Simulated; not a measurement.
# Zone-centre vibrations of SnO

SnO in the orthorhombic space group Pmn2₁, a = 3.318 Å, b = 5.716 Å and c = 3.875 Å. Zone-centre modes computed with PBEsol by linear response (a plane-wave cutoff of 420 eV and 8 × 6 × 8 k-points), at the computed lattice constants. Each line is drawn with a width of 10 cm⁻¹, chosen for the plot; the lines are those of transverse modes, and the longitudinal ones of polar modes lie higher.

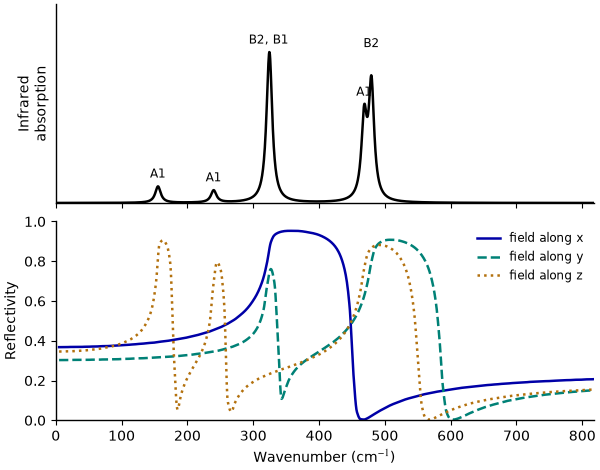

The primitive cell has four atoms, so there are 9 optical modes at the zone centre; they fall on nine frequencies. In the infrared spectrum the B1 mode at 324.9 cm⁻¹ is the strongest. With the field along x more than 80 % of the light is reflected from about 320 to 435 cm⁻¹: the reststrahlen band. The reflectivity treats each mode as an oscillator whose damping is assumed to be 2 % of its frequency.

The run says nothing on whether this crystal structure is the stable one.

Measured cost: 2.8 min on 2 threads of Intel Xeon Platinum 8488C (Sapphire Rapids), shared host (DFPT phonons, PBEsol, SnO, 4 atoms, k-mesh 8×6×8, cutoff 420 eV).
